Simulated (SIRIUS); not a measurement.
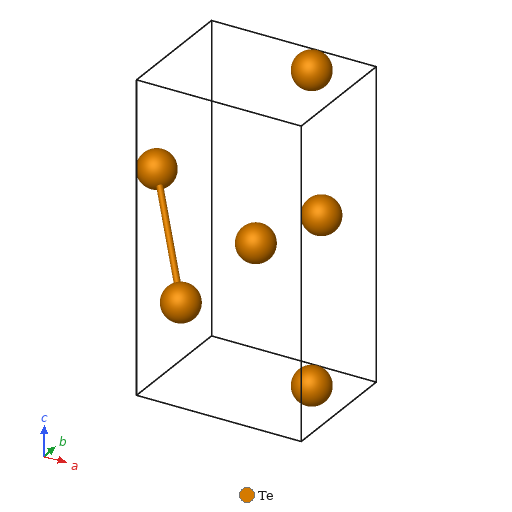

System: Te, space group P3_121 (No. 152). The picture shows the conventional cell.

The given structure:
```xyz
3
Lattice="4.4540 0.0000 0.0000 -2.2270 3.8573 0.0000 0.0000 0.0000 5.9240" Properties=species:S:1:pos:R:3 pbc="T T T"
Te    1.6279    2.8197    0.0000
Te   -0.5991    1.0376    3.9493
Te    1.1981    0.0000    1.9747
```

Calculation (SIRIUS 7.12.0): all-electron LAPW DFT, no spin polarisation; energies at scaled volumes of the given cell, shape and fractions fixed, counted from the fit's minimum, third-order Birch-Murnaghan fit. Level: PBEsol.

- k mesh: 7×7×5
- occupations: Fermi–Dirac
- smearing width: 0.05 eV
- potentials: all electron FP LAPW
- program settings: basis apw+lo standard, gk cutoff 3.31 1/bohr, pw cutoff 20 1/bohr

Describe the result: the energy against volume. The volume takes the values 31.89, 32.57, 33.25, 33.93, 34.60, 35.28, 35.96 Å³/atom.

A third-order Birch–Murnaghan fit gives V0 = 33.27 Å³/atom, B0 = 52.6 GPa and B′ = 5.0. The energy is 10.14 meV/atom at volume 31.89 Å³/atom and 30.72 meV/atom at 35.96 Å³/atom; the lowest computed point is at volume 33.25 Å³/atom (−0.13 meV/atom), and no other minimum shows.

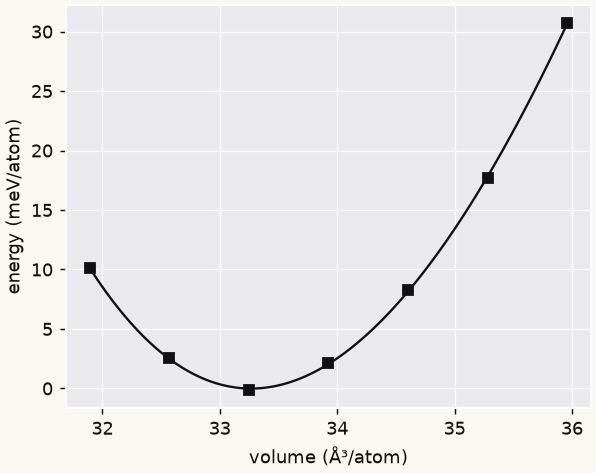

Caveats: shape and atomic fractions are frozen while scaling, which makes layered, chain and framework solids too stiff.

Time and hardware: a run of the PBEsol equation of state behind this (3 atoms in its input) took 15 min of wall time on one thread of Intel Xeon Platinum 8488C (Sapphire Rapids). The host was shared, so the time is rough.
